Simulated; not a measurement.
## Molecular dynamics, with input and output: C4H5Ga

C4H5Ga, SMILES C=CC#[C][GaH2], computed with RKS revPBE-d4/6-31G*.

The geometry comes from this level: PBE0-D4/def2-TZVP. Figures and captions count atoms from 1; the log counts them from 0 in places.

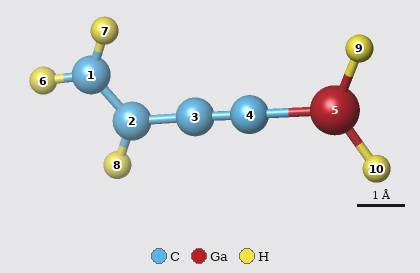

*The starting structure (ball-and-stick view, seen at a tilt; atoms are numbered from 1 in the order of the input). Sticks mark near contacts.*

Bond lengths as drawn: C–C 1.22 to 1.42 Å, C–Ga 1.91 Å, C–H 1.08 to 1.09 Å and Ga–H 1.56 Å.

### The input
```yaml
crystal:
  periodic: [false, false, false]
  atoms:
    - {symbol: C, position_ang: [-0.959830, -1.585383, 1.615907]}
    - {symbol: C, position_ang: [0.042109, -1.423749, 0.750679]}
    - {symbol: C, position_ang: [0.226582, -0.258841, -0.031480]}
    - {symbol: C, position_ang: [0.410162, 0.730125, -0.715476]}
    - {symbol: Ga, position_ang: [0.683771, 2.284773, -1.787589]}
    - {symbol: H, position_ang: [-1.055397, -2.498142, 2.191091]}
    - {symbol: H, position_ang: [-1.702809, -0.811637, 1.767335]}
    - {symbol: H, position_ang: [0.774355, -2.216565, 0.618629]}
    - {symbol: H, position_ang: [-0.331412, 3.464458, -1.658126]}
    - {symbol: H, position_ang: [1.912461, 2.314962, -2.750982]}
basis:
  gaussian: {orbitals: "6-31G*"}
hamiltonian: {xc: {name: revPBE}, dispersion: d4}
md: {timestep: 2 fs, n_steps: 30, ensemble: nve, temperature: 1000, initial_velocities: maxwell_boltzmann, seed: 818}
```

Launched with:
```bash
dft run in.yaml --threads 4 --pin off --events-out ev --progress --plain --max-ram 10444MiB
```

### Output
```
Functional definition: revPBE
  name "revPBE"
  cite "Zhang & Yang, Phys. Rev. Lett. 80, 890 (1998) doi:10.1103/PhysRevLett.80.890"
  cite "Perdew, Burke & Ernzerhof, Phys. Rev. Lett. 77, 3865 (1996) doi:10.1103/PhysRevLett.77.3865"
  parameter kappa = 1.245
  parameter beta = 0.06672455060314922
  exchange = pbe_x(kappa = kappa, mu = beta*pi^2/3)
  correlation = pbe_c(beta = beta)
1264 factors; their error is unknown
mean field evaluation 1: about -56584.1903 eV, gradient 5.9e1 eV
mean field evaluation 2: about -56554.2616 eV, gradient 1.1e2 eV
mean field evaluation 4: about -56591.3173 eV, gradient 2.2e1 eV
mean field evaluation 8: about -56592.4747 eV, gradient 1.6e-1 eV
mean field evaluation 16: about -56592.4112 eV, gradient 1.7e-3 eV
mean field -56592.41121736 eV, -2079.7327525240 hartree, gradient 2.4e-5 eV, S^2 0.000000; 0 other end points of the search recorded, 0 dependent functions left out
the calculation of the forces begins
reference -56592.41128015 eV, -2079.7327548315 hartree; 30, 30 occupied and 75, 75 virtual orbitals, 1264 factors
md step     0: t =     0.00 fs  T =  1000.0 K  F+E_penalty+E_count = -56593.01641173 eV  E_kin = 1.034080 eV  conserved = -56591.98233174 eV  (30 SCF iters)
these checks for a lower state are left out or cut short: starts, cluster_reference, orbital_swaps, neighbouring_geometries, increment
1264 factors; their error is unknown
mean field -56592.13146068 eV, -2079.7224716554 hartree, gradient 1.0e-5 eV, S^2 0.000000; 0 other end points of the search recorded, 0 dependent functions left out
the calculation of the forces begins
reference -56592.13152364 eV, -2079.7224739693 hartree; 30, 30 occupied and 75, 75 virtual orbitals, 1264 factors
md step     1: t =     2.00 fs  T =   792.9 K  F+E_penalty+E_count = -56592.73384411 eV  E_kin = 0.819909 eV  conserved = -56591.91393535 eV  (32 SCF iters, 7 dispersion substeps)
[... from here on the SCF iterations and repeated set-up lines of each step are left out, up to the last step ...]
md step     2: t =     4.00 fs  T =   535.3 K  F+E_penalty+E_count = -56592.43999089 eV  E_kin = 0.553566 eV  conserved = -56591.88642500 eV  (32 SCF iters, 7 dispersion substeps)
md step     3: t =     6.00 fs  T =   565.2 K  F+E_penalty+E_count = -56592.53155285 eV  E_kin = 0.584499 eV  conserved = -56591.94705388 eV  (32 SCF iters, 7 dispersion substeps)
md step     4: t =     8.00 fs  T =   457.7 K  F+E_penalty+E_count = -56592.34517301 eV  E_kin = 0.473288 eV  conserved = -56591.87188476 eV  (33 SCF iters, 7 dispersion substeps)
md step     5: t =    10.00 fs  T =   537.5 K  F+E_penalty+E_count = -56592.52664999 eV  E_kin = 0.555788 eV  conserved = -56591.97086221 eV  (32 SCF iters, 7 dispersion substeps)
md step     6: t =    12.00 fs  T =   346.8 K  F+E_penalty+E_count = -56592.26599152 eV  E_kin = 0.358662 eV  conserved = -56591.90732973 eV  (32 SCF iters, 7 dispersion substeps)
md step     7: t =    14.00 fs  T =   279.8 K  F+E_penalty+E_count = -56592.18330367 eV  E_kin = 0.289377 eV  conserved = -56591.89392702 eV  (33 SCF iters, 7 dispersion substeps)
md step     8: t =    16.00 fs  T =   516.9 K  F+E_penalty+E_count = -56592.49313132 eV  E_kin = 0.534514 eV  conserved = -56591.95861730 eV  (32 SCF iters, 7 dispersion substeps)
md step     9: t =    18.00 fs  T =   476.4 K  F+E_penalty+E_count = -56592.38720628 eV  E_kin = 0.492649 eV  conserved = -56591.89455678 eV  (32 SCF iters, 7 dispersion substeps)
md step    10: t =    20.00 fs  T =   567.5 K  F+E_penalty+E_count = -56592.54265628 eV  E_kin = 0.586890 eV  conserved = -56591.95576609 eV  (32 SCF iters, 7 dispersion substeps)
md step    11: t =    22.00 fs  T =   569.6 K  F+E_penalty+E_count = -56592.51950425 eV  E_kin = 0.589036 eV  conserved = -56591.93046796 eV  (32 SCF iters, 7 dispersion substeps)
md step    12: t =    24.00 fs  T =   504.2 K  F+E_penalty+E_count = -56592.43243258 eV  E_kin = 0.521427 eV  conserved = -56591.91100588 eV  (32 SCF iters, 7 dispersion substeps)
md step    13: t =    26.00 fs  T =   618.6 K  F+E_penalty+E_count = -56592.58764985 eV  E_kin = 0.639707 eV  conserved = -56591.94794303 eV  (32 SCF iters, 7 dispersion substeps)
md step    14: t =    28.00 fs  T =   577.0 K  F+E_penalty+E_count = -56592.51360521 eV  E_kin = 0.596705 eV  conserved = -56591.91689992 eV  (31 SCF iters, 7 dispersion substeps)
md step    15: t =    30.00 fs  T =   634.7 K  F+E_penalty+E_count = -56592.61496351 eV  E_kin = 0.656362 eV  conserved = -56591.95860134 eV  (32 SCF iters, 7 dispersion substeps)
md step    16: t =    32.00 fs  T =   574.9 K  F+E_penalty+E_count = -56592.52589465 eV  E_kin = 0.594520 eV  conserved = -56591.93137467 eV  (33 SCF iters, 7 dispersion substeps)
md step    17: t =    34.00 fs  T =   482.2 K  F+E_penalty+E_count = -56592.40054540 eV  E_kin = 0.498645 eV  conserved = -56591.90190068 eV  (32 SCF iters, 7 dispersion substeps)
md step    18: t =    36.00 fs  T =   692.2 K  F+E_penalty+E_count = -56592.67044943 eV  E_kin = 0.715792 eV  conserved = -56591.95465752 eV  (33 SCF iters, 7 dispersion substeps)
md step    19: t =    38.00 fs  T =   629.8 K  F+E_penalty+E_count = -56592.60190206 eV  E_kin = 0.651296 eV  conserved = -56591.95060654 eV  (34 SCF iters, 7 dispersion substeps)
md step    20: t =    40.00 fs  T =   427.8 K  F+E_penalty+E_count = -56592.35459375 eV  E_kin = 0.442411 eV  conserved = -56591.91218277 eV  (31 SCF iters, 7 dispersion substeps)
md step    21: t =    42.00 fs  T =   385.2 K  F+E_penalty+E_count = -56592.32624552 eV  E_kin = 0.398334 eV  conserved = -56591.92791110 eV  (32 SCF iters, 7 dispersion substeps)
md step    22: t =    44.00 fs  T =   377.3 K  F+E_penalty+E_count = -56592.29294300 eV  E_kin = 0.390147 eV  conserved = -56591.90279569 eV  (32 SCF iters, 7 dispersion substeps)
md step    23: t =    46.00 fs  T =   581.5 K  F+E_penalty+E_count = -56592.55227756 eV  E_kin = 0.601295 eV  conserved = -56591.95098208 eV  (32 SCF iters, 7 dispersion substeps)
md step    24: t =    48.00 fs  T =   526.0 K  F+E_penalty+E_count = -56592.48044516 eV  E_kin = 0.543924 eV  conserved = -56591.93652155 eV  (33 SCF iters, 7 dispersion substeps)
md step    25: t =    50.00 fs  T =   442.8 K  F+E_penalty+E_count = -56592.35360334 eV  E_kin = 0.457898 eV  conserved = -56591.89570558 eV  (32 SCF iters, 7 dispersion substeps)
md step    26: t =    52.00 fs  T =   588.5 K  F+E_penalty+E_count = -56592.55945659 eV  E_kin = 0.608566 eV  conserved = -56591.95089095 eV  (33 SCF iters, 7 dispersion substeps)
md step    27: t =    54.00 fs  T =   522.3 K  F+E_penalty+E_count = -56592.45648248 eV  E_kin = 0.540065 eV  conserved = -56591.91641703 eV  (32 SCF iters, 7 dispersion substeps)
md step    28: t =    56.00 fs  T =   484.0 K  F+E_penalty+E_count = -56592.42731940 eV  E_kin = 0.500502 eV  conserved = -56591.92681756 eV  (32 SCF iters, 7 dispersion substeps)
md step    29: t =    58.00 fs  T =   410.2 K  F+E_penalty+E_count = -56592.35330624 eV  E_kin = 0.424204 eV  conserved = -56591.92910199 eV  (33 SCF iters, 7 dispersion substeps)
these checks for a lower state are left out or cut short: starts, cluster_reference, orbital_swaps, neighbouring_geometries, increment
1264 factors; their error is unknown
mean field -56591.70554806 eV, -2079.7068196554 hartree, gradient 1.3e-5 eV, S^2 0.000000; 0 other end points of the search recorded, 0 dependent functions left out
the calculation of the forces begins
reference -56591.70561107 eV, -2079.7068219711 hartree; 30, 30 occupied and 75, 75 virtual orbitals, 1264 factors
1264 factors; their error is unknown
mean field evaluation 256: about -56591.7055 eV, gradient 1.9e-5 eV
mean field -56591.70554806 eV, -2079.7068196554 hartree, gradient 1.9e-5 eV, S^2 0.000000; 1 other end points of the search recorded, 0 dependent functions left out
the calculation of the forces begins
reference -56591.70561107 eV, -2079.7068219711 hartree; 30, 30 occupied and 75, 75 virtual orbitals, 1264 factors
md step    30: t =    60.00 fs  T =   382.7 K  F+E_penalty+E_count = -56592.29355918 eV  E_kin = 0.395735 eV  conserved = -56591.89782401 eV  (32 SCF iters, 7 dispersion substeps)
```

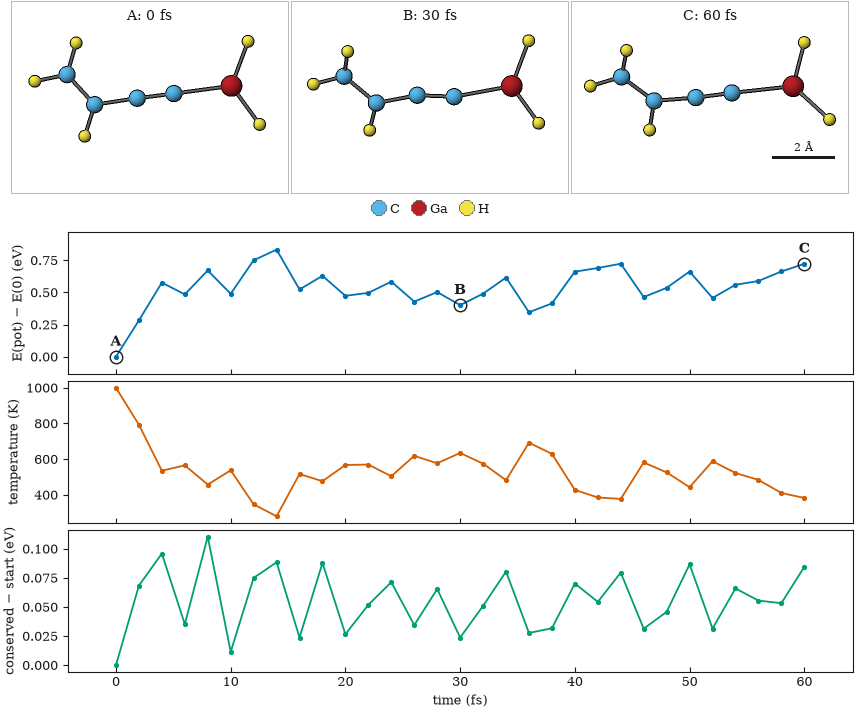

*Frames of the molecular dynamics (ball-and-stick, seen at a tilt) above the curves, on which the letters mark them.*

The trajectory kept here has 31 frames over 60 fs. The temperature starts at 1000 K, ranges from 280 to 1000 K and averages 509 K over the second half. The potential energy ends 0.723 eV above its first value. The conserved quantity stays within 0.11 eV. After an unweighted best fit of the last frame on the first, the root-mean-square displacement is 0.44 Å, and H9 has moved furthest (0.75 Å).

```
Total energy: -56592.29362219 eV, -2079.7284309812 hartree
Atom 0 at    -0.938074    -1.749517     1.715187 Å, force     0.488832     0.757618     0.027407 eV/Å
Atom 1 at    -0.194468    -1.503398     0.628718 Å, force     0.787000     2.742325     0.286890 eV/Å
Atom 2 at     0.272651    -0.215011     0.098555 Å, force    -1.891415    -2.091338     0.904063 eV/Å
Atom 3 at     0.533922     0.841218    -0.465806 Å, force     0.756567     2.033273    -1.657567 eV/Å
Atom 4 at     0.692609     2.303459    -1.847396 Å, force     0.420329    -0.164882     0.504029 eV/Å
Atom 5 at    -0.916089    -2.641045     2.298883 Å, force    -0.233260    -1.297865    -0.110883 eV/Å
Atom 6 at    -1.315826    -0.916230     2.235642 Å, force    -0.957237     1.286931     0.768784 eV/Å
Atom 7 at     0.380361    -2.253980     0.232160 Å, force     1.339397    -2.535011    -1.307442 eV/Å
Atom 8 at    -0.752893     2.940830    -2.150474 Å, force     0.343160    -0.096612    -0.052802 eV/Å
Atom 9 at     2.126444     2.889782    -2.565620 Å, force    -1.053373    -0.634438     0.637522 eV/Å
Dipole moment:    -0.004330    -0.165653     0.057546 e Å
```

### Trajectory as extended XYZ (Å, eV, eV/Å), 10 of the 31 frames kept, from step=0 to step=30
```
10
Properties=species:S:1:pos:R:3:forces:R:3 step=0 time_fs=0.0 energy=-56593.01641 temperature=1000.0
C    -0.9598   -1.5854    1.6159   -0.6374  -0.1098   0.5547
C     0.0421   -1.4237    0.7507    0.6520   0.1717  -0.5991
C     0.2266   -0.2588   -0.0315   -0.2692  -1.4570   1.0110
C     0.4102    0.7301   -0.7155    0.3187   1.6792  -1.1731
Ga    0.6838    2.2848   -1.7876   -0.0121  -0.0545   0.0434
H    -1.0554   -2.4981    2.1911   -0.0653  -0.3226   0.2278
H    -1.7028   -0.8116    1.7673   -0.2847   0.2523   0.0814
H     0.7744   -2.2166    0.6186    0.2720  -0.3064  -0.0434
H    -0.3314    3.4645   -1.6581   -0.1444   0.1541   0.0254
H     1.9125    2.3150   -2.7510    0.1704  -0.0071  -0.1280
10
Properties=species:S:1:pos:R:3:forces:R:3 step=3 time_fs=6.0 energy=-56592.53155 temperature=565.2
C    -0.9210   -1.5844    1.6410   -2.1731  -0.3657   0.0781
C    -0.0087   -1.4083    0.6778    1.1319  -1.8000   1.3932
C     0.2321   -0.2281    0.0407    0.5491   3.4835  -3.4859
C     0.4718    0.7484   -0.7367   -0.8124  -2.3304   2.1945
Ga    0.6717    2.2751   -1.7860    1.7763   0.9645  -1.0578
H    -1.0499   -2.5228    2.1686    0.3267  -0.4309   0.1666
H    -1.8246   -0.9675    1.6892    0.3249   0.6149   0.3822
H     0.7125   -2.2326    0.5704    0.2520   0.1275  -0.2345
H    -0.2259    3.5822   -1.7260   -0.0720  -0.2748  -0.0239
H     2.1608    2.2869   -2.6795   -1.3033   0.0113   0.5874
10
Properties=species:S:1:pos:R:3:forces:R:3 step=7 time_fs=14.0 energy=-56592.18330 temperature=279.8
C    -0.9419   -1.6098    1.6697   -0.6872  -0.5049  -1.1837
C    -0.0372   -1.4268    0.6386    1.6535  -0.2864   1.2176
C     0.2396   -0.1346    0.0539   -1.2243  -3.7282   1.1137
C     0.5341    0.7434   -0.7259   -0.1356   2.0005  -0.9971
Ga    0.6670    2.2685   -1.7899   -0.3935   0.8407   0.4849
H    -0.9279   -2.6269    2.1646   -0.4168   1.0848  -0.3141
H    -1.8569   -0.9045    1.7843    1.7369  -0.9734   0.2673
H     0.7893   -2.2620    0.4032   -1.7486   1.6351   0.5622
H    -0.1513    3.6016   -1.8201   -0.4579  -0.1644   0.0502
H     2.0041    2.2604   -2.4016    1.6734   0.0962  -1.2011
10
Properties=species:S:1:pos:R:3:forces:R:3 step=10 time_fs=20.0 energy=-56592.54266 temperature=567.5
C    -0.9565   -1.6475    1.6406    0.7413  -0.2612  -0.1588
C    -0.0421   -1.4225    0.6630   -0.4757   1.6034   0.8030
C     0.2144   -0.1544    0.0778    0.6276   2.3566  -2.9666
C     0.5706    0.7832   -0.7323   -1.7556  -3.6413   3.5361
Ga    0.6657    2.2689   -1.7926    1.9069   1.3461  -1.1289
H    -0.9488   -2.5915    2.1700   -0.2630  -0.4891   0.0282
H    -1.6066   -0.8764    2.0170   -0.3652   0.4887   0.0924
H     0.6632   -2.1399    0.3403    0.7724  -1.4564  -0.2614
H    -0.2460    3.5323   -1.8776   -0.3226  -0.0871  -0.0026
H     2.1855    2.2769   -2.4828   -0.8661   0.1403   0.0586
10
Properties=species:S:1:pos:R:3:forces:R:3 step=13 time_fs=26.0 energy=-56592.58765 temperature=618.6
C    -0.9611   -1.6863    1.6196   -0.2372   1.3414   2.0166
C    -0.0407   -1.3898    0.6977    1.2102  -1.0978  -1.5117
C     0.1978   -0.1399    0.0418   -1.1585  -4.0614   2.8767
C     0.5666    0.7514   -0.6639    0.7115   3.6651  -2.4663
Ga    0.6722    2.2752   -1.7998    1.3153   0.4380  -0.6403
H    -1.0515   -2.6379    2.1400    0.0503  -0.4109  -0.3667
H    -1.3898   -0.8373    2.1978   -0.4164  -0.3748  -0.5814
H     0.5927   -2.2433    0.2927   -0.5978   0.7931   0.2272
H    -0.4413    3.4210   -1.9312    0.1798  -0.3816   0.0707
H     2.1688    2.3388   -2.5853   -1.0572   0.0888   0.3751
10
Properties=species:S:1:pos:R:3:forces:R:3 step=17 time_fs=34.0 energy=-56592.40054 temperature=482.2
C    -0.9610   -1.6997    1.6574    0.0033   0.6833   1.3829
C    -0.0241   -1.3875    0.7114   -0.6772  -4.4918  -0.5963
C     0.1578   -0.2093    0.0569    2.1656   4.5141  -2.2550
C     0.5668    0.7980   -0.6246   -1.2039  -2.4049   1.6765
Ga    0.6869    2.2868   -1.8126   -1.1846  -0.2747   0.4625
H    -1.1734   -2.7877    1.9076    0.2417   1.3787   0.0150
H    -1.3735   -0.8307    2.3089    0.1563  -1.6042  -1.0722
H     0.4386   -2.3439    0.1627   -0.6343   1.8304   0.9643
H    -0.6386    3.1176   -1.9632   -0.0459   0.1633   0.0776
H     1.8808    2.4874   -2.6814    1.1789   0.2058  -0.6551
10
Properties=species:S:1:pos:R:3:forces:R:3 step=20 time_fs=40.0 energy=-56592.35459 temperature=427.8
C    -0.9393   -1.6912    1.7037    0.5013  -1.4119  -1.0818
C    -0.0498   -1.4708    0.7152   -1.4745   4.2523  -0.1313
C     0.1755   -0.1820    0.0381   -0.0424  -2.5822   2.2431
C     0.5444    0.8042   -0.5744    0.7952   1.9996  -1.4533
Ga    0.6933    2.2945   -1.8208    0.1757  -0.2490  -0.7422
H    -1.2248   -2.7277    1.7794   -0.0166  -0.7020   0.7458
H    -1.5178   -1.0107    2.2658   -0.4674   1.2882   0.5587
H     0.3419   -2.2274    0.1449    1.1435  -2.5347  -1.1892
H    -0.7715    2.9204   -1.9583    0.2920   0.2569  -0.0526
H     1.9736    2.6509   -2.9041   -0.9067  -0.3171   1.1029
10
Properties=species:S:1:pos:R:3:forces:R:3 step=23 time_fs=46.0 energy=-56592.55228 temperature=581.5
C    -0.9242   -1.7111    1.7383   -1.2299  -0.5988  -0.5071
C    -0.0943   -1.4921    0.6866    0.5313   0.3858  -1.4672
C     0.2008   -0.1999    0.0637    0.4177   0.0629   0.0363
C     0.5363    0.8449   -0.5504    0.0590  -1.0544   0.4064
Ga    0.6996    2.3009   -1.8319   -1.2091  -0.5074   0.2509
H    -1.2386   -2.7570    1.8794    0.4148   0.0306   0.4079
H    -1.6288   -1.0039    2.2352    0.9770   0.0948  -0.3070
H     0.3592   -2.3937    0.1047   -0.6028   1.3324   1.1101
H    -0.8147    2.8119   -1.9689    0.2962   0.2912  -0.0949
H     1.8329    2.7242   -2.8119    0.3459  -0.0372   0.1646
10
Properties=species:S:1:pos:R:3:forces:R:3 step=27 time_fs=54.0 energy=-56592.45648 temperature=522.3
C    -0.9335   -1.7587    1.7432   -0.6001   1.8200  -0.1411
C    -0.1588   -1.4788    0.6299    1.0823  -2.5810   0.9054
C     0.2500   -0.2126    0.0938   -0.5714  -0.0032  -0.4625
C     0.5299    0.8531   -0.5020    0.3692  -0.2979  -0.1800
Ga    0.6979    2.3044   -1.8432   -0.1999  -0.5045   0.4805
H    -1.0772   -2.7937    2.2076    0.1701   1.4101  -0.8198
H    -1.4830   -0.8307    2.1764    0.7152  -1.7363  -0.1741
H     0.3778   -2.4601    0.2488   -0.6590   1.9731   0.1269
H    -0.7693    2.8275   -2.0383   -0.1088   0.2706  -0.1733
H     1.9475    2.8553   -2.6925   -0.1977  -0.3509   0.4379
10
Properties=species:S:1:pos:R:3:forces:R:3 step=30 time_fs=60.0 energy=-56592.29356 temperature=382.7
C    -0.9381   -1.7495    1.7152    0.4888   0.7576   0.0274
C    -0.1945   -1.5034    0.6287    0.7870   2.7423   0.2869
C     0.2727   -0.2150    0.0986   -1.8914  -2.0913   0.9041
C     0.5339    0.8412   -0.4658    0.7566   2.0333  -1.6576
Ga    0.6926    2.3035   -1.8474    0.4203  -0.1649   0.5040
H    -0.9161   -2.6410    2.2989   -0.2333  -1.2979  -0.1109
H    -1.3158   -0.9162    2.2356   -0.9572   1.2869   0.7688
H     0.3804   -2.2540    0.2322    1.3394  -2.5350  -1.3074
H    -0.7529    2.9408   -2.1505    0.3432  -0.0966  -0.0528
H     2.1264    2.8898   -2.5656   -1.0534  -0.6344   0.6375
```

### Key numbers

| quantity | value |
| --- | --- |
| outcome | finished |
| mean temperature over the second half | 509 K |
| trajectory | 30 steps, 60 fs |
| ensemble | nve |
| temperature in the input | 1000 K |
| time step | 2 fs |
| potential energy (last step) | −56592.2936 eV |
| mean-field energy (last step) | −56591.7056 eV |
| dispersion energy (last step) | −0.5880 eV |
| SCF solution under orbital rotations (last step) | stable |
| largest force (length of the vector) (last step) | 3.151 eV/Å |
| dipole moment (last step) | 0.84 D |
| hardware | 4 threads of INTEL XEON PLATINUM @ 2.10GHz, 23 GiB of memory available, shared host |
| wall time | 21 s (CPU time 74 s) |
| peak memory | 0.18 GiB |

### Notes

So short a trajectory is not equilibrated.

Hardware used: 4 threads of Intel Xeon Platinum 8581C. The machine was shared, and the program was a development build.
